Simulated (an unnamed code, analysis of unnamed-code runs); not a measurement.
# monolayer RhCl3 with a Pd adatom (hollow): binding, spin and levels

What does the Pd adatom (hollow) do on monolayer RhCl3: height, moment, energy and levels? Model: a cell of 32 host atoms with 1 Pd put in.

Method: plane-wave PAW DFT, PBE and PBE0; supercells relaxed in a periodic cell with vacuum, the primitive cell and the final single points with the Coulomb interaction cut along the normal, in the unnamed code.

## Step 1: The starting structure

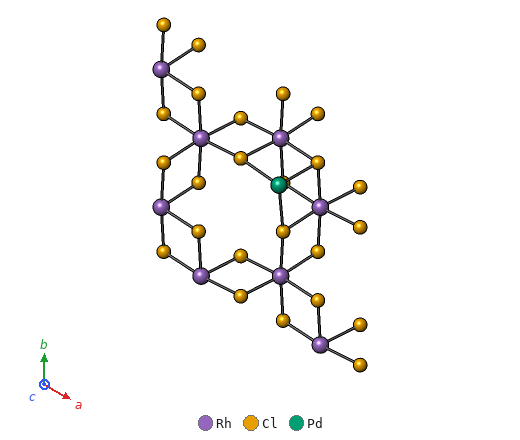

The cell as given, from above (rhodium purple, chlorine orange, palladium teal).

The cell holds 33 atoms: 8 Rh, 24 Cl and 1 Pd. Cell: a = 12.149 Å, b = 12.149 Å, c = 37.000 Å, α = 90.0°, β = 90.0°, γ = 120.0°. It derives from RhCl3 (RhCl3 monolayer (from C2/m)), repeated 2×2×1. Vacuum lies along c. Nearest the centre at fractional (0.333, 0.333, 0.576): Pd33 at 0.00 Å, Cl19 at 2.48 Å, Cl4 at 2.54 Å, Cl5 at 2.54 Å, Rh9 at 3.49 Å, Rh18 at 3.49 Å, Cl6 at 4.12 Å, Cl13 at 4.30 Å.

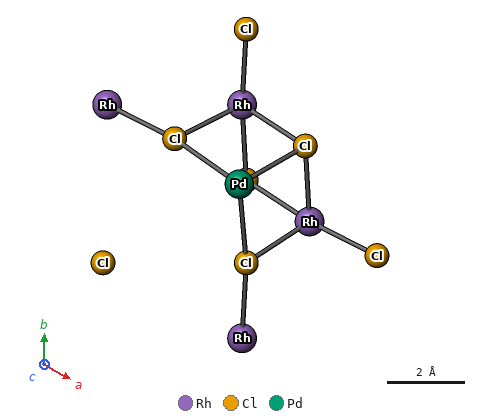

The atoms within 5 Å of the centre. Bonds to atoms that aren't drawn are left out.

Structure file:

```xyz
33
Lattice="12.1487 -0.0035 0.0000 -6.0723 10.5222 0.0000 0.0000 0.0000 37.0000" Properties=species:S:1:pos:R:3
Rh    4.0909    0.0707   18.5000
Rh   -1.9825    3.5792   18.5000
Cl   -3.0576    5.2239   19.8086
Cl   -0.0209    3.6881   19.8094
Cl    3.2053    1.8244   19.8094
Cl    2.1299    3.6871   17.1914
Cl    4.9774    1.8238   17.1906
Cl   -0.9068    5.2229   17.1906
Rh    1.0548    5.3318   18.5000
Rh   -5.0187    8.8403   18.5000
Cl   -6.0938   10.4851   19.8086
Cl   -3.0571    8.9492   19.8094
Cl    0.1692    7.0855   19.8094
Cl   -0.9063    8.9482   17.1914
Cl    1.9413    7.0849   17.1906
Cl   -3.9430   10.4840   17.1906
Rh   10.1653    0.0690   18.5000
Rh    4.0919    3.5774   18.5000
Cl    3.0167    5.2222   19.8086
Cl    6.0534    3.6864   19.8094
Cl    9.2797    1.8226   19.8094
Cl    8.2042    3.6853   17.1914
Cl   11.0518    1.8220   17.1906
Cl    5.1675    5.2212   17.1906
Rh    7.1291    5.3301   18.5000
Rh    1.0557    8.8385   18.5000
Cl   -0.0195   10.4833   19.8086
Cl    3.0172    8.9475   19.8094
Cl    6.2435    7.0837   19.8094
Cl    5.1681    8.9464   17.1914
Cl    8.0156    7.0831   17.1906
Cl    2.1314   10.4823   17.1906
Pd    2.0254    3.5062   21.3071
```

The cell's shortest repeat is 12.1 Å.

## Step 2: The perfect sheet

One layer is cut from the bulk crystal and relaxed, atoms and in-plane cell, with the Coulomb interaction cut along the normal so that the layer doesn't feel its images.

File cell/input.yaml:

```yaml
crystal:
  lattice:
    - [5.947531, 0.0, 0.0]
    - [-2.971296, 5.152138, 0.0]
    - [0.0, 0.0, 26.49423]
  atoms:
    - { symbol: Rh, position: [0.6799902, 0.0139902, 0.5] }
    - { symbol: Rh, position: [0.0139902, 0.6799902, 0.5] }
    - { symbol: Cl, position: [0.0, 1.0, 0.5470712] }
    - { symbol: Cl, position: [0.349, 0.699, 0.5470712] }
    - { symbol: Cl, position: [0.699, 0.349, 0.5470712] }
    - { symbol: Cl, position: [0.6939803, 0.6939803, 0.4529288] }
    - { symbol: Cl, position: [0.9949803, 0.3449803, 0.4529288] }
    - { symbol: Cl, position: [0.3449803, 0.9949803, 0.4529288] }
  periodic: [true, true, false]
basis:
  ecutwfc: 420
  xc_grid: 2
hamiltonian:
  xc: pbe
kpoints:
  mp_grid: { grid: [7, 7, 1] }
scf:
  occupations: { method: fermi_dirac, width: 0.02 }
  max_iter: 100
relax:
  f_tol: 0.005
  max_steps: 60
  cell: {}
output:
  forces: true
checkpoint:
  write: "../cell.run"
  compress: false
  write_wavefunctions: false
  write_every: 100000
```

Run with:

```sh
$ dft run input.yaml --threads 8 --pin off --max-ram 13189MiB --backend cpu --events-out ev --progress --plain --runs-dir out
```

Numbers of over 12 decimals in the logs are rounded to 6 here.

The program printed:

```text
[... repeated set-up lines and file paths are left out, and long positions are rounded to six places ...]
Warning: crystal.periodic: the lattice vector that does not repeat stood 0.000° off the slab's normal, 26.494 Å along it as the deck builds it. [...]
crystal.periodic: the lattice vector that does not repeat stood 0.000° off the slab's normal, 26.494 Å along it as the deck builds it. [...]
Engine: dft, aarch64-unknown-linux-gnu
Pseudopotentials: kind: paw
Pseudopotential: Rh, paw, valence charge 17, recommended cutoff 420 eV (normal), Rh.paw
Pseudopotential: Cl, paw, valence charge 7, recommended cutoff 420 eV (normal), Cl.paw
Functional definition: PBE
  parameter kappa = 0.804
  parameter beta = 0.066725
  exchange = pbe_x(kappa = kappa, mu = beta*pi^2/3)
  correlation = pbe_c(beta = beta)
Crystal: 8 atoms, lattice volume = 882.150 Å³
Basis set: ecut = 420 eV, 17177 PW (Γ), exchange–correlation on 80×80×400 points (8 copies of the dense FFT grid, shifted against one another)
Bands: 46, of which v1, the nominal top of the filled ones, is band 38 counted from 1 (37 counted from 0)
Symmetry: 4 space group operations
Space group: C2/m (ITA 12), of the structure as read, at distance tolerance 9.6e-5 Å
k-points: 16 of 49
Non-local potential: Rh, projectors of the file, l = 0: 3, l = 1: 2, l = 2: 2, l = 3: 1
Non-local potential: Cl, projectors of the file, l = 0: 2, l = 1: 2, l = 2: 2
PAW form: soft (Blöchl's): semilocal exchange-correlation on the pseudo side does not see the compensation charge
PAW one-centre angular grid: Rh, 590 points (default); XC on 64 Gauss nodes
PAW one-centre angular grid: Cl, 110 points (default); XC on 64 Gauss nodes
Initial density: superposition of atomic densities (neutral atoms: chi_scale 0, normalization atom), corrected by the library's trained network
Initial wavefunctions: pseudopotential atomic-orbital guess
Functional: x = pbe(κ = 0.804, μ = 0.219515), c = pbe(β = 0.066725)
SCF iter   1: F=—  HF=-19287.637668 eV  |F-HF|=—  |Δ(HF+E_count)|=         —  Δρ=1.24e-3  dr2=2.31e-2  ethr=1.77e-3  ⟨swp⟩=21.6  Hψ=5456  notcnv=0
preconditioner: auto → Resta (q_TF=auto, 1.813 Å⁻¹)  ε∞=2.0  [insulator: Δε(μ)=1.853 eV  Ē_g=9.880 eV  σ=0.020 eV  W_gap=1.00  n_scr=94 (ndim 8)  ℏωp=9.7 eV  f_vac=0.786  D(μ)=0.00/eV (n_scr^D=0)  ε∞_Penn≈2.0  vacuum switching on, ρ_ref=7.1e-3 e/Å³]
SCF iter   2: F=—  HF=-19287.638134 eV  |F-HF|=—  |Δ(HF+E_count)|=   4.67e-4  Δρ=1.25e-3  dr2=1.68e-2  ethr=3.03e-5  ⟨swp⟩=4.8  Hψ=1988  notcnv=0  defer=64
SCF iter   3: F=—  HF=-19287.635878 eV  |F-HF|=—  |Δ(HF+E_count)|=   2.26e-3  Δρ=3.84e-4  dr2=1.63e-3  ethr=2.22e-5  ⟨swp⟩=2.5  Hψ=1216  notcnv=0  defer=64
[...]
relax step   5: F+E_penalty+E_count = -19287.90168754 eV  Δ(F+E_penalty+E_count) = -1.352e-3 eV  max|allowed force component| = 3.467e-3 eV/Å  Δτ_max = 0.0000 Å  P = +0.004 N/m  Ω = 919.862 Å³  fix = [c, alpha, beta]  reactions: c +0.000 N/m; alpha +0.000, beta +0.000 N/m/rad  stress off target by 6.48e-3 N/m on what of the cell is left free  SCF on the basis re-selected at this cell (its energy is not comparable with the rows above)  (7 SCF iters)
basis re-selected at this cell: Δ(F+E_penalty+E_count) = -1.352e-3 eV, ΔP = +0.001 N/m vs the last step (what re-selecting the basis moved, of the pressure what is left beyond the Pulay correction that the steps carried, after the strain that the cell walked [...]
SCF converged after 7 iterations
Free energy (F): -19287.901688 eV
Harris-Foulkes:  -19287.901688 eV  (|F-HF|=2.34e-9)
Internal energy: -19287.901688 eV  (E = F + TS)
E sigma→0 (E₀):  -19287.901688 eV
Fermi energy:    -5.757811 eV
--- Per-component energies (eV) ---
  E_band       = -1672.987768
  E_kinetic    = 2107.429894
  E_local      = -104442.849322  (includes V_loc(G=0)·N_el)
  E_nonlocal   = 881.837628
  E_hartree    = 50793.506512
  E_xc         = -1081.397659
  E_vxc        = -1282.434435  (∫ρ·V_xc dr)
  E_paw        = -11129.872851  (= ΣΔE_a)
  E_vpaw       = -523.987038  (= ΣTr[D̂ρ^β])
  E_aug_tail   = 0.002277  (compensation charges beyond the density's cutoff)
  E_ewald      = 43583.441833
  E_smearing   = -0.000000  (= −TS)
  E_closure    = 0.000000  (closes the sum)
  Σ components = -19287.901688   (vs F -19287.901688, Δ=0.00e0)
--- Forces (eV/Å), atoms counted from 1 ---
  atom   1  Rh     0.00179865    -0.00103903     0.00000000
  atom   2  Rh    -0.00179865     0.00103903    -0.00000000
  atom   3  Cl     0.00091028     0.00157577     0.00346728
  atom   4  Cl     0.00038593    -0.00151534     0.00035633
  atom   5  Cl    -0.00150549    -0.00042272     0.00035633
  atom   6  Cl    -0.00091028    -0.00157577    -0.00346728
  atom   7  Cl     0.00150549     0.00042272    -0.00035633
  atom   8  Cl    -0.00038593     0.00151534    -0.00035633
  max |Σ_I F_I| component: 0.00e0 eV/Å
--- 2D stress c σ (N/m, compression-positive) ---
        0.002754       0.002152       0.000000
        0.002152       0.005236      -0.000000
        0.000000      -0.000000       0.000000
  P = ½ c Tr σ = 0.0040 N/m
--- Relaxed structure (4 steps of the walk, 4 accepted, 1 SCFs on fresh bases) ---
  F+E_penalty+E_count = -19287.90168754 eV   max|allowed force component| = 3.467e-3 eV/Å   (the final SCF, on the basis selected at the relaxed cell)
  cell:  # Å, volume = 919.8623 Å³
    - [6.074338, -0.00174974, 0]
    - [-3.036163, 5.261112, 0]
    - [0, 0, 28.788461]
  atoms:
    - { symbol: Rh, position: [0.680309, 0.013671, 0.460154] }
    - { symbol: Rh, position: [0.013671, 0.680309, 0.460154] }
    - { symbol: Cl, position: [-0.007067, 0.992933, 0.505609] }
    - { symbol: Cl, position: [0.347001, 0.701128, 0.505639] }
    - { symbol: Cl, position: [0.701128, 0.347001, 0.505639] }
    - { symbol: Cl, position: [0.701047, 0.701047, 0.414698] }
    - { symbol: Cl, position: [0.992853, 0.346979, 0.414669] }
    - { symbol: Cl, position: [0.346979, 0.992853, 0.414669] }
```

Elapsed: 50 s, on 8 threads of Arm Neoverse N1, shared host; peak memory 2.4 GiB; 6 min of CPU time.

The in-plane vectors went from 5.948 and 5.948 Å, as in the bulk, to 6.074 and 6.074 Å; the layer is 2.62 Å thick between its outer atoms.

## Step 3: Does the sheet stay flat and symmetric?

The defect-free supercell is relaxed from atoms displaced by 0.08 Å at random. A buckling or a charge-density wave of the sheet itself would otherwise be counted to the defect.

File pristine.relax/input.yaml:

```yaml
crystal:
  lattice:
    - [12.1486764838, -0.0034994872, 0.0]
    - [-6.0723254208, 10.5222248853, 0.0]
    - [0.0, 0.0, 15.0]
  atoms:
    - { symbol: Rh, position: [0.3401546682, 0.0068354943, 0.5] }
    - { symbol: Rh, position: [0.0068354943, 0.3401546682, 0.5] }
    - { symbol: Cl, position: [-0.0035335032, 0.4964664968, 0.5872400854] }
    - { symbol: Cl, position: [0.1735006816, 0.3505638737, 0.5872961928] }
[... 22 atom lines left out ...]
    - { symbol: Cl, position: [0.4964664968, 0.9964664968, 0.5872400854] }
    - { symbol: Cl, position: [0.6735006816, 0.8505638737, 0.5872961928] }
    - { symbol: Cl, position: [0.8505638737, 0.6735006816, 0.5872961928] }
    - { symbol: Cl, position: [0.8505236657, 0.8505236657, 0.4127599146] }
    - { symbol: Cl, position: [0.9964262888, 0.6734894809, 0.4127038072] }
    - { symbol: Cl, position: [0.6734894809, 0.9964262888, 0.4127038072] }
basis:
  ecutwfc: 420
  xc_grid: 2
hamiltonian:
  xc: pbe
kpoints:
  mp_grid: { grid: [2, 2, 1] }
scf:
  occupations: { method: fermi_dirac, width: 0.01 }
  max_iter: 100
output:
  forces: true
relax:
  f_tol: 0.015
  max_steps: 100
  random_displacement: { amplitude: 0.08, seed: 545 }
```

The program printed:

```text
[...]
Crystal: 32 atoms, lattice volume = 1917.148 Å³
Basis set: ecut = 420 eV, 37557 PW (Γ), exchange–correlation on 180×180×216 points (8 copies of the dense FFT grid, shifted against one another)
Bands: 184, of which v1, the nominal top of the filled ones, is band 152 counted from 1 (151 counted from 0)
Symmetry: 1 space group operations
k-points: 4
[...]
SCF iter   1: F=—  HF=-77150.532074 eV  |F-HF|=—  |Δ(HF+E_count)|=         —  Δρ=2.18e-3  dr2=1.13e-1  ethr=1.77e-3  ⟨swp⟩=7.0  Hψ=3071  notcnv=0  defer=6
[...]
SCF iter   9: F=-77150.551403 eV  HF=-77150.551402 eV  |F-HF|=1.42e-6  |Δ(HF+E_count)|=   3.72e-6  Δρ=7.34e-6  dr2=1.05e-6  ethr=1.85e-9  ⟨swp⟩=4.0  Hψ=2056  notcnv=0
SCF 1 converged in 9 iterations: F = -77150.551403 eV  dr2 = 1.05e-6
[...]
- { symbol: Cl, position: [-0.003481, 0.496935, 0.587565] }
    - { symbol: Cl, position: [0.173693, 0.351103, 0.587496] }
    - { symbol: Cl, position: [0.350307, 0.173857, 0.587445] }
    - { symbol: Cl, position: [0.350658, 0.351122, 0.412916] }
    - { symbol: Cl, position: [0.496396, 0.173945, 0.412961] }
    - { symbol: Cl, position: [0.173610, 0.497009, 0.412942] }
    - { symbol: Rh, position: [0.340316, 0.507416, 0.500217] }
    - { symbol: Rh, position: [0.006752, 0.840509, 0.500178] }
    - { symbol: Cl, position: [-0.003434, 0.996872, 0.587491] }
    - { symbol: Cl, position: [0.173412, 0.850807, 0.587405] }
[...]
- { symbol: Rh, position: [0.840284, 0.007384, 0.500304] }
    - { symbol: Rh, position: [0.506789, 0.340581, 0.500269] }
[...]
- { symbol: Rh, position: [0.840124, 0.507182, 0.500303] }
    - { symbol: Rh, position: [0.506937, 0.840769, 0.500303] }
[...]
- { symbol: Cl, position: [0.850474, 0.673892, 0.587518] }
    - { symbol: Cl, position: [0.850442, 0.850997, 0.412977] }
    - { symbol: Cl, position: [0.996303, 0.673793, 0.412923] }
    - { symbol: Cl, position: [0.673633, 0.997191, 0.413105] }
[key lines of the parts left out:]
SCF converged after 8 iterations
Free energy (F): -77151.607016 eV
Fermi energy:    -1.373290 eV
```

Elapsed: 94 s, on 8 threads; peak memory 6.1 GiB.

At a 2×2×1 Γ-centred mesh the symmetric supercell lies within 1 meV an atom of the primitive cell's dense mesh.

It returns to the energy of the symmetric cell, so the symmetric sheet is kept as the host.

## Step 4: Band edges against the vacuum level

With the interaction cut along the normal, the potential far from the sheet is the zero of energy, so band edges and defect states of different cells share one scale, as long as a cell has no dipole along the normal.

File host/input.yaml:

```yaml
crystal:
  lattice:
    - [6.0743382419, -0.0017497436, 0.0]
    - [-3.0361627104, 5.2611124427, 0.0]
    - [0.0, 0.0, 37.0]
  atoms:
    - { symbol: Rh, position: [0.6803093363, 0.0136709887, 0.5] }
    - { symbol: Rh, position: [0.0136709887, 0.6803093363, 0.5] }
    - { symbol: Cl, position: [-0.0070670064, 0.9929329936, 0.5353676022] }
    - { symbol: Cl, position: [0.3470013632, 0.7011277474, 0.5353903484] }
    - { symbol: Cl, position: [0.7011277474, 0.3470013632, 0.5353903484] }
    - { symbol: Cl, position: [0.7010473314, 0.7010473314, 0.4646323978] }
    - { symbol: Cl, position: [0.9928525776, 0.3469789618, 0.4646096516] }
    - { symbol: Cl, position: [0.3469789618, 0.9928525776, 0.4646096516] }
  periodic: [true, true, false]
basis:
  ecutwfc: 420
  xc_grid: 2
hamiltonian:
  xc: pbe
kpoints:
  mp_grid: { grid: [4, 4, 1] }
  band_path: { path: [VBM, CBM], npoints: 1 }
scf:
  occupations: { method: fixed }
  max_iter: 100
output:
  forces: true
  eigenvalues: true
  write_potential: true
  volumetric_format: npy
```

The program printed:

```text
[...]
Crystal: 8 atoms, lattice volume = 1182.241 Å³
Basis set: ecut = 420 eV, 23085 PW (Γ), exchange–correlation on 90×90×500 points (8 copies of the dense FFT grid, shifted against one another)
Bands: 46, of which v1, the nominal top of the filled ones, is band 38 counted from 1 (37 counted from 0)
Symmetry: 4 space group operations
[...]
k-points: 7 of 16
[...]
SCF iter   1: F=—  HF=-19287.903782 eV  |F-HF|=—  |Δ(HF+E_count)|=         —  Δρ=1.22e-3  dr2=2.64e-2  ethr=1.77e-3  ⟨swp⟩=6.4  Hψ=1533  notcnv=0  defer=36
[...]
SCF iter   8: F=-19287.901727 eV  HF=-19287.901727 eV  |F-HF|=1.80e-8  |Δ(HF+E_count)|=   1.13e-7  Δρ=5.16e-7  dr2=3.08e-9  ethr=3.34e-11  ⟨swp⟩=50.9  Hψ=3008  notcnv=0
the search or the solves at the SCF's close seem to have found levels that the self-consistency loop had missed (the run counts 1). By its estimate they hold under 1e-12 electrons; where the run keeps them, the occupations were computed again with them
SCF 1 converged in 8 iterations: F = -19287.901727 eV  dr2 = 3.08e-9
[...]
NSCF: frozen V_eff on 13 k-points
[...]
SCF converged after 8 iterations
an eigenvalue changed by more than its tolerance at an iteration that met the thresholds in force, so the SCF went on 1 time: the last check found none over its tolerance
Free energy (F): -19287.901727 eV
[...]
Internal energy: -19287.901727 eV  (E = F + TS)
E sigma→0 (E₀):  -19287.901727 eV
Fermi energy:    -6.567777 eV
[...]
--- Forces (eV/Å), atoms counted from 1 ---
  atom   1  Rh     0.00181871    -0.00105061     0.00000000
  atom   2  Rh    -0.00181871     0.00105061     0.00000000
  atom   3  Cl     0.00091220     0.00157910     0.00343567
  atom   4  Cl     0.00039848    -0.00152522     0.00033764
  atom   5  Cl    -0.00152032    -0.00041679     0.00033764
  atom   6  Cl    -0.00091220    -0.00157910    -0.00343567
  atom   7  Cl     0.00152032     0.00041679    -0.00033764
  atom   8  Cl    -0.00039848     0.00152522    -0.00033764
  max |Σ_I F_I| component: 2.17e-19 eV/Å
--- Band table (eV; the first three rows and the last of 7) ---
[...]
[... further k-points left out ...]
  ° read free of the cell's end (the report's vacuum.weakly_bound_levels)
```

Wall time 33 s (8 threads); peak memory 2.3 GiB; 4.2 min of CPU time.

The band edges were searched for over the zone, on the density of this mesh. The valence top lies 6.57 eV and the conduction bottom 4.92 eV below the vacuum level: a gap of 1.65 eV.

(Continued in part 2 of 3.)

[Logs are printed without paths, hosts, clocks, repeated set-up lines and the standing remarks that a program may print on its own settings, such as how far it seeks lower states.]

[Hosts, paths, dates, database ids (printed as entryN), source tags and the programs' standing remarks are cut or masked in the printed files.]

[Maps of the electrostatic potential energy from the unnamed code leave out the sawtooth potential of an applied field or a dipole correction, so their vacuum need not be flat.]
